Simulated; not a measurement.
C2H6AlCl: single-point calculation

The run: single-point calculation of C2H6AlCl. Method and program: RKS PBE0-D4/def2-TZVPP.

The geometry comes from this level: PBE0-D4/def2-TZVP.

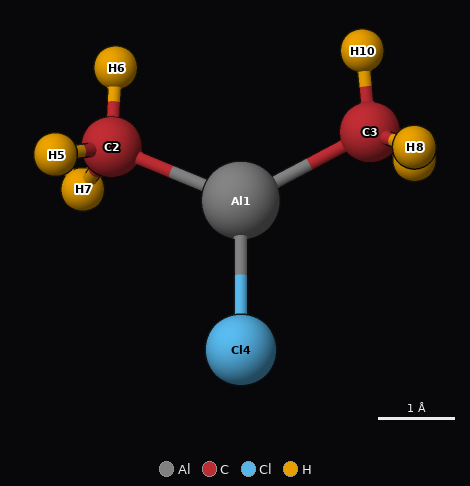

Figure 1. The structure as given in the input (ball-and-stick view, seen at a tilt; atoms are numbered from 1 in the order of the input). Sticks mark near contacts. Bond lengths as drawn: Al–C 1.94 Å, Al–Cl 2.11 Å and C–H 1.09 to 1.10 Å.

**Input file**
```yaml
crystal:
  periodic: [false, false, false]
  atoms:
    - {symbol: Al, position_ang: [-1.646618, 1.514388, 0.607668]}
    - {symbol: C, position_ang: [-0.469453, 2.737263, 1.551284]}
    - {symbol: C, position_ang: [-2.152187, 1.593634, -1.265817]}
    - {symbol: Cl, position_ang: [-2.491091, -0.049533, 1.752584]}
    - {symbol: H, position_ang: [0.324114, 2.191807, 2.070573]}
    - {symbol: H, position_ang: [-0.003718, 3.469591, 0.887578]}
    - {symbol: H, position_ang: [-1.023827, 3.284368, 2.320585]}
    - {symbol: H, position_ang: [-2.166530, 0.598152, -1.717271]}
    - {symbol: H, position_ang: [-3.165509, 1.997561, -1.365891]}
    - {symbol: H, position_ang: [-1.485572, 2.231341, -1.851649]}
basis:
  gaussian: {orbitals: def2-TZVPP}
hamiltonian: {xc: pbe0, dispersion: d4}
output: {orbitals: {seedname: orbitals}}
```

Run on 4 CPU threads, shared host.

Launched with:
```bash
dft run in.yaml --threads 4 --pin off --events-out ev --progress --plain --max-ram 66560MiB --backend cpu
```

**Output**
```
Functional definition: PBE0
  name "PBE0"
  cite "Adamo & Barone, J. Chem. Phys. 110, 6158 (1999) doi:10.1063/1.478522"
  cite "Perdew, Burke & Ernzerhof, Phys. Rev. Lett. 77, 3865 (1996) doi:10.1103/PhysRevLett.77.3865"
  parent pbe
  parameter a = 0.25
  parameter kappa = 0.804
  parameter beta = 0.06672455060314922
  exchange = (1 - a)*pbe_x(kappa = kappa, mu = beta*pi^2/3) + a*exact_x
  correlation = pbe_c(beta = beta)
1339 factors; their error is unknown
mean field evaluation 1: about -21274.3838 eV, gradient 7.0e1 eV
mean field evaluation 2: about -21271.0813 eV, gradient 7.3e1 eV
mean field evaluation 4: about -21285.4639 eV, gradient 2.9e0 eV
mean field evaluation 8: about -21285.4838 eV, gradient 1.9e-2 eV
mean field evaluation 16: about -21285.5189 eV, gradient 3.5e-5 eV
mean field -21285.51890566 eV, -782.2283919401 hartree, gradient 3.5e-5 eV, S^2 0.000000; 0 other end points of the search recorded, 0 dependent functions left out
reference -21285.51893936 eV, -782.2283931785 hartree; 24, 24 occupied and 206, 206 virtual orbitals, 1339 factors
Total energy: -21285.67167262 eV, -782.2340060223 hartree
```

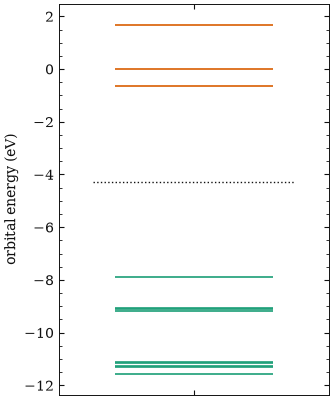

Figure 2. Orbital energies near the frontier; the dotted line parts filled from empty levels, and levels within 0.02 eV of each other stand side by side. Highest filled −7.90 eV, lowest empty −0.64 eV, 7.26 eV apart.

**Summary**

- outcome: converged
- total energy: −21285.6717 eV
- mean-field energy: −21285.5189 eV
- dispersion energy: −0.1527 eV
- SCF solution under orbital rotations: stable
- HOMO: −7.90 eV
- LUMO: −0.64 eV
- wall time: 3.9 s (CPU time 7.1 s)
- peak memory: 1.6 GiB

Hardware: 4 threads of AMD EPYC 7R13. The machine was shared with other jobs. The program was a development build.
